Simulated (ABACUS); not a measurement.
Run report: La, band-structure run

System: La (P6₃/mmc, 2 atoms in the cell).
Method: Kohn-Sham DFT of a periodic cell, PBE, PseudoDojo NC SR 0.4.1 PBE standard, no spin polarisation (ABACUS 3.10.1).

The structure derives from an entry of the Crystallography Open Database. It belongs to a series of runs on one base structure; here: bands on the converged density.

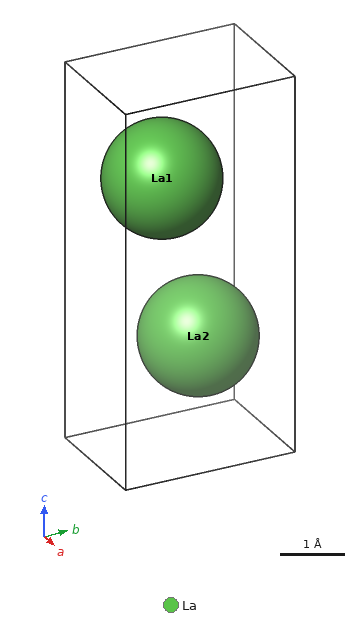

*The input geometry (spheres-only view of the cell of the calculation, seen slightly off an axis; atoms are numbered from 1 in the order of the input). An atom can appear more than once, as a periodic image.*

**Input**
```
INPUT_PARAMETERS
suffix              La
calculation         nscf
basis_type          lcao
pseudo_dir          ./
orbital_dir         ./
symmetry            -1
dft_functional      pbe
ecutwfc             111.0
pseudo_rcut         7
nspin               1
nbands              21
ks_solver           genelpa
smearing_method     fd
smearing_sigma      0.00367493
scf_thr             1e-07
scf_nmax            100
mixing_type         broyden
mixing_beta         0.7
init_chg            file
out_band            1
```

**File STRU**
```
ATOMIC_SPECIES
La 138.9055 La.upf

NUMERICAL_ORBITAL
La_confined-atom_8au_4s3p3d1f.orb

LATTICE_CONSTANT
1.8897261246

LATTICE_VECTORS
3.7500000000 0.0000000000 0.0000000000
-1.8750000000 3.2475952642 0.0000000000
0.0000000000 0.0000000000 6.0700000000

ATOMIC_POSITIONS
Cartesian

La
0.0
2
1.8750000002 1.0825317546 4.5525000000 1 1 1
-0.0000000002 2.1650635096 1.5175000000 1 1 1
```

**File KPT**
```
K_POINTS
12
Line
0.00000000 0.00000000 0.00000000 10 // G
0.50000000 0.00000000 0.00000000 10 // M
0.33333333 0.33333333 0.00000000 10 // K
0.00000000 0.00000000 0.00000000 10 // G
0.00000000 0.00000000 0.50000000 10 // A
0.50000000 0.00000000 0.50000000 10 // L
0.33333333 0.33333333 0.50000000 10 // H
0.00000000 0.00000000 0.50000000 1 // A
0.50000000 0.00000000 0.50000000 10 // L
0.50000000 0.00000000 0.00000000 1 // M
0.33333333 0.33333333 0.00000000 10 // K
0.33333333 0.33333333 0.50000000 1 // H
```

Machine: 4 threads of AMD EPYC (Zen 3), 189 GiB of memory available, shared host.

Launched with:
```bash
OMP_NUM_THREADS=1 mpirun -np 4 abacus > log
```

**Log**
```
ABACUS v3.10.1

               Atomic-orbital Based Ab-initio Computation at UStc

 ------------------------------------------------------------------------------------

 READING GENERAL INFORMATION
                           global_out_dir = OUT.La/
                           global_in_card = INPUT
                               pseudo_dir = ./
                              orbital_dir = ./
                                    DSIZE = 4
                                    GSIZE = 1

 READING UNITCELL INFORMATION
                                    ntype = 1
                  lattice constant (Bohr) = 1.88973
              lattice constant (Angstrom) = 1

 READING ATOM TYPE 1
                               atom label = La
                      L=0, number of zeta = 4
                      L=1, number of zeta = 3
                      L=2, number of zeta = 3
                      L=3, number of zeta = 1
             number of atom for this type = 2

                        TOTAL ATOM NUMBER = 2
CARTESIAN COORDINATES ( UNIT =       1.889726124600 Bohr ).
    atom                   x                   y                   z     mag                  vx                  vy                  vz
tauc_La1            1.8750000002        1.0825317546        4.5525000000  0.0000        0.0000000000        0.0000000000        0.0000000000
tauc_La2           -0.0000000002        2.1650635096        1.5175000000  0.0000        0.0000000000        0.0000000000        0.0000000000

                          Volume (Bohr^3) = 498.86
                             Volume (A^3) = 73.9233

 Lattice vectors: (Cartesian coordinate: in unit of a_0)
                +3.75                  +0                  +0
               -1.875             +3.2476                  +0
                   +0                  +0               +6.07
 Reciprocal vectors: (Cartesian coordinate: in unit of 2 pi/a_0)
            +0.266667            +0.15396                  -0
                   -0            +0.30792                  -0
                   +0                  -0           +0.164745
 The esolver type has been set to : ksdft_lcao

                PAO radial cut off (Bohr) = 7

 Read in pseudopotential file is La.upf
                     pseudopotential type = NC
          exchange-correlation functional = PBE
                 nonlocal core correction = 1
                        valence electrons = 11
                                     lmax = 3
                           number of zeta = 4
                     number of projectors = 8
                           L of projector = 0
                           L of projector = 0
                           L of projector = 1
                           L of projector = 1
                           L of projector = 2
                           L of projector = 2
                           L of projector = 3
                           L of projector = 3
     initial pseudo atomic orbital number = 20

 SETUP THE ELECTRONS NUMBER
            electron number of element La = 11
      total electron number of element La = 22
            AUTOSET number of electrons:  = 22
                           occupied bands = 11
                                   NLOCAL = 70
                                   NBANDS = 21
                                   NBANDS = 21
                                   NLOCAL = 70

%%%%%%%%%%%%%%%%%%%%%%%%%%%%%%%%%%%%%%%%%%%%%%%%%%%%%%%%%%%%%%%%%%%%%%%%%%%%%%%%%%%%%%%%%%%%%%%%%%%%%%%%%%
 Warning: the number of valence electrons in pseudopotential > 3 for La: [Xe] 5d1 6s2
 Pseudopotentials with additional electrons can yield (more) accurate outcomes, but may be less efficient.
 If you're confident that your chosen pseudopotential is appropriate, you can safely ignore this warning.
%%%%%%%%%%%%%%%%%%%%%%%%%%%%%%%%%%%%%%%%%%%%%%%%%%%%%%%%%%%%%%%%%%%%%%%%%%%%%%%%%%%%%%%%%%%%%%%%%%%%%%%%%%

 SETUP THE PLANE WAVE BASIS
 energy cutoff for charge/potential (unit:Ry) = 444
            fft grid for charge/potential = [ 48, 48, 80 ]
                        fft grid division = [ 4, 4, 4 ]
        big fft grid for charge/potential = [ 12, 12, 20 ]
                                     nbxx = 720
                                     nrxx = 46080

 SETUP PLANE WAVES FOR CHARGE/POTENTIAL
                    number of plane waves = 78875
                         number of sticks = 1531

 PARALLEL PW FOR CHARGE/POTENTIAL
     PROC   COLUMNS(POT)             PW
        1            383          19721
        2            383          19719
        3            383          19721
        4            382          19714
 --------------- sum -------------------
        4           1531          78875
                            number of |g| = 3239
                                  max |g| = 40.1613
                                  min |g| = 0.0948148

----------- Double Check Mixing Parameters Begin ------------
mixing_type: broyden
mixing_beta: 0.7
mixing_gg0: 1
mixing_gg0_min: 0.1
mixing_ndim: 8
----------- Double Check Mixing Parameters End ------------

 SETUP K-POINTS
                                    nspin = 1
                                   nkstot = 93
K-POINTS DIRECT COORDINATES
 KPOINTS    DIRECT_X    DIRECT_Y    DIRECT_Z  WEIGHT
       1  0.00000000  0.00000000  0.00000000  1.0000
       2  0.05000000  0.00000000  0.00000000  1.0000
       3  0.10000000  0.00000000  0.00000000  1.0000
       4  0.15000000  0.00000000  0.00000000  1.0000
       5  0.20000000  0.00000000  0.00000000  1.0000
       6  0.25000000  0.00000000  0.00000000  1.0000
       7  0.30000000  0.00000000  0.00000000  1.0000
       8  0.35000000  0.00000000  0.00000000  1.0000
       9  0.40000000  0.00000000  0.00000000  1.0000
      10  0.45000000  0.00000000  0.00000000  1.0000
      11  0.50000000  0.00000000  0.00000000  1.0000
      12  0.48333333  0.03333333  0.00000000  1.0000
      13  0.46666667  0.06666667  0.00000000  1.0000
      14  0.45000000  0.10000000  0.00000000  1.0000
      15  0.43333333  0.13333333  0.00000000  1.0000
      16  0.41666666  0.16666666  0.00000000  1.0000
      17  0.40000000  0.20000000  0.00000000  1.0000
      18  0.38333333  0.23333333  0.00000000  1.0000
      19  0.36666666  0.26666666  0.00000000  1.0000
      20  0.35000000  0.30000000  0.00000000  1.0000
      21  0.33333333  0.33333333  0.00000000  1.0000
      22  0.30000000  0.30000000  0.00000000  1.0000
      23  0.26666666  0.26666666  0.00000000  1.0000
      24  0.23333333  0.23333333  0.00000000  1.0000
      25  0.20000000  0.20000000  0.00000000  1.0000
      26  0.16666666  0.16666666  0.00000000  1.0000
      27  0.13333333  0.13333333  0.00000000  1.0000
      28  0.10000000  0.10000000  0.00000000  1.0000
      29  0.06666667  0.06666667  0.00000000  1.0000
      30  0.03333333  0.03333333  0.00000000  1.0000
[... 63 further k points ...]

           k-point number in this process = 93
       minimum distributed K point number = 93

[... K-POINTS CARTESIAN COORDINATES: 93 rows ...]

[... K-POINTS DIRECT COORDINATES: 93 rows ...]

 SETUP PLANE WAVES FOR WAVE FUNCTIONS
     energy cutoff for wavefunc (unit:Ry) = 111
              fft grid for wave functions = [ 48, 48, 80 ]
                    number of plane waves = 11789
                         number of sticks = 433

 PARALLEL PW FOR WAVE FUNCTIONS
     PROC   COLUMNS(POT)             PW
        1            107           2945
        2            109           2949
        3            108           2946
        4            109           2949
 --------------- sum -------------------
        4            433          11789

 SET NONLOCAL PSEUDOPOTENTIAL PROJECTORS
 max number of nonlocal projetors among all species is 8

 -------------------------------------------
 NONSELF-CONSISTENT
 -------------------------------------------

 SETUP SEARCHING RADIUS FOR PROGRAM TO SEARCH ADJACENT ATOMS
                  longest orb rcut (Bohr) = 8
   longest nonlocal projector rcut (Bohr) = 2.14
                     search radius (Bohr) = 20.3
              searching radius is (Bohr)) = 20.3
         searching radius unit is (Bohr)) = 1.89
                         PeriodicBoundary = 1
                        Radius(unit:lat0) = 10.7
                                   glayer = [ 5, 5, 3 ]
                             glayer_minus = [ 4, 4, 2 ]

Find the coordinate range of the input atom(unit:lat0).
                                  min_tau = [ -22.5, -11.9, -10.6 ]
                                  max_tau = [ 24.4, 15.2, 16.7 ]
                                BoxNumber = [ 9, 9, 5 ]

 SETUP EXTENDED REAL SPACE GRID FOR GRID INTEGRATION
                          real space grid = [ 48, 48, 80 ]
                 big cell numbers in grid = [ 12, 12, 20 ]
             meshcell numbers in big cell = [ 4, 4, 4 ]
                        extended fft grid = [ 16, 16, 14 ]
                dimension of extened grid = [ 45, 45, 49 ]
                            UnitCellTotal = 75
              Atom number in sub-FFT-grid = 2
    Local orbitals number in sub-FFT-grid = 70
                                ParaV.nnr = 56973
                                 init_chg = file
 try to read charge from file
 Read in the charge density: OUT.La//La-CHARGE-DENSITY.restart

 LCAO ALGORITHM --------------- ION=   1  ELEC=   1--------------------------------
[... levels at 93 k points of this process ...]

 Density error is 0.00000000000
----------------------------------------------------------
     Energy           Rydberg                 eV
----------------------------------------------------------
 E_KohnSham     -140.4461937101      -1910.8684968697
 E_KS(sigma->0) -140.4452358301      -1910.8554642427
 E_Harris       -140.4461937101      -1910.8684968697
 E_band         -6.2979953060        -85.6886221393
 E_one_elec     -10.4410069466       -142.0571873311
 E_Hartree      14.5005856345        197.2905889657
 E_xc           -33.4717641423       -455.4067144474
 E_Ewald        -111.0320924956      -1510.6691188028
 E_entropy(-TS) -0.0019157602        -0.0260652542
 E_descf        0.0000000000         0.0000000000
 E_exx          0.0000000000         0.0000000000
 E_Fermi        0.8324050683         11.3254519732
----------------------------------------------------------

 charge density convergence is achieved
 final etot is -1910.8684969 eV
 EFERMI = 11.325451973 eV

 STATE ENERGY(eV) AND OCCUPATIONS    NSPIN == 1
 1/93 kpoint (Cartesian) = 0.0000 0.0000 0.0000 (2474 pws)
       1       -21.5979      0.0215054
       2       -21.3923      0.0215054
       3       -5.95253      0.0215054
       4       -4.74886      0.0215054
       5       -4.74886      0.0215054
       6       -4.56192      0.0215054
       7       -4.56192      0.0215054
       8       -4.52618      0.0215054
       9        8.07215      0.0215054
      10        9.50578      0.0215054
      11        12.3956    1.08901e-11
      12        12.5976    1.91774e-13
      13        12.5976    1.91774e-13
      14        12.8235    2.09083e-15
      15        12.8456    1.34544e-15
      16        12.9165    3.25706e-16
      17        12.9165    3.25706e-16
      18        13.0247    3.74249e-17
      19        13.0281    3.49257e-17
      20        13.0281    3.49257e-17
      21        13.0311    3.29114e-17

 2/93 kpoint (Cartesian) = 0.013333 0.0076980 0.0000 (2464 pws)
       1       -21.5938      0.0215054
       2       -21.3903      0.0215054
       3       -5.94184      0.0215054
       4       -4.77713      0.0215054
       5       -4.75774      0.0215054
       6       -4.59113      0.0215054
       7       -4.56540      0.0215054
       8       -4.53049      0.0215054
       9        8.14049      0.0215054
      10        9.56955      0.0215054
      11        12.2045    4.98070e-10
      12        12.6231    1.15091e-13
      13        12.7141    1.86450e-14
      14        12.7314    1.31971e-14
      15        12.7639    6.89137e-15
      16        12.8855    6.05067e-16
      17        12.9269    2.64775e-16
      18        12.9798    9.18619e-17
      19        13.0109    4.93438e-17
      20        13.0598    1.85403e-17
      21        13.0776    1.29987e-17

 3/93 kpoint (Cartesian) = 0.026667 0.015396 0.0000 (2452 pws)
       1       -21.5817      0.0215054
       2       -21.3846      0.0215054
       3       -5.91024      0.0215054
       4       -4.85863      0.0215054
       5       -4.78298      0.0215054
       6       -4.67438      0.0215054
       7       -4.57591      0.0215054
       8       -4.54357      0.0215054
       9        8.33770      0.0215054
      10        9.74835      0.0215054
      11        11.9096    1.81421e-07
      12        12.5441    5.58943e-13
      13        12.5569    4.32706e-13
      14        12.6910    2.95969e-14
      15        12.7448    1.01012e-14
      16        12.8619    9.71470e-16
      17        12.9270    2.63920e-16
      18        12.9539    1.54291e-16
      19        13.0981    8.61511e-18
      20        13.1131    6.38230e-18
      21        13.1242    5.11089e-18

 4/93 kpoint (Cartesian) = 0.040000 0.023094 0.0000 (2443 pws)
       1       -21.5625      0.0215054
       2       -21.3759      0.0215054
       3       -5.85911      0.0215054
       4       -4.98401      0.0215054
       5       -4.82094      0.0215054
       6       -4.79980      0.0215054
       7       -4.59323      0.0215054
       8       -4.56575      0.0215054
       9        8.64025      0.0215054
      10        9.99748      0.0215054
      11        11.6352    4.37400e-05
      12        12.1931    6.25572e-10
      13        12.3703    1.80759e-11
      14        12.6410    8.04880e-14
      15        12.7790    5.09691e-15
      16        12.8701    8.23990e-16
      17        12.9494    1.68756e-16
      18        12.9887    7.68829e-17
      19        13.1585    2.57816e-18
      20        13.1607    2.46685e-18
      21        13.1699    2.04959e-18

 5/93 kpoint (Cartesian) = 0.053333 0.030792 0.0000 (2449 pws)
       1       -21.5377      0.0215054
       2       -21.3654      0.0215054
       3       -5.79075      0.0215054
       4       -5.13930      0.0215054
       5       -4.95116      0.0215054
       6       -4.86692      0.0215054
       7       -4.61624      0.0215054
       8       -4.59742      0.0215054
       9        9.00821      0.0215054
      10        10.2129      0.0215054
      11        11.4797    0.000939605
      12        11.7533    4.13624e-06
      13        12.2402    2.43862e-10
      14        12.5596    4.10239e-13
      15        12.8083    2.83720e-15
      16        12.8630    9.49397e-16
      17        13.0026    5.82167e-17
      18        13.0235    3.83105e-17
      19        13.1826    1.58911e-18
      20        13.2038    1.04119e-18
      21        13.2144    8.41821e-19

 6/93 kpoint (Cartesian) = 0.066667 0.038490 0.0000 (2449 pws)
       1       -21.5091      0.0215054
       2       -21.3546      0.0215054
       3       -5.70849      0.0215054
       4       -5.30787      0.0215054
       5       -5.11140      0.0215054
       6       -4.91599      0.0215054
       7       -4.64279      0.0215054
       8       -4.63875      0.0215054
       9        9.38259      0.0215054
      10        10.2539      0.0215054
      11        11.3099      0.0124112
      12        11.5402    0.000289546
      13        12.2220    3.51077e-10
      14        12.5039    1.24844e-12
      15        12.7422    1.06437e-14
      16        12.9303    2.47260e-16
      17        13.0385    2.83659e-17
      18        13.0540    2.08368e-17
      19        13.1532    2.86469e-18
      20        13.2382    5.22843e-19
      21        13.2571    3.58491e-19

[... levels at 87 further k points ...]

 --------------------------------------------
 !FINAL_ETOT_IS -1910.868496869748 eV
 --------------------------------------------

 Output bands in file: OUT.La/BANDS_1.dat
```

**Key numbers**

- outcome: converged
- space group (tolerance 0.01 Å): P6₃/mmc (194)
- electrons treated: 22
- wall time: 3.5 s (CPU time 12 s)
- peak memory: 0.48 GiB

Points of doubt noted for this run: home made orbitals.
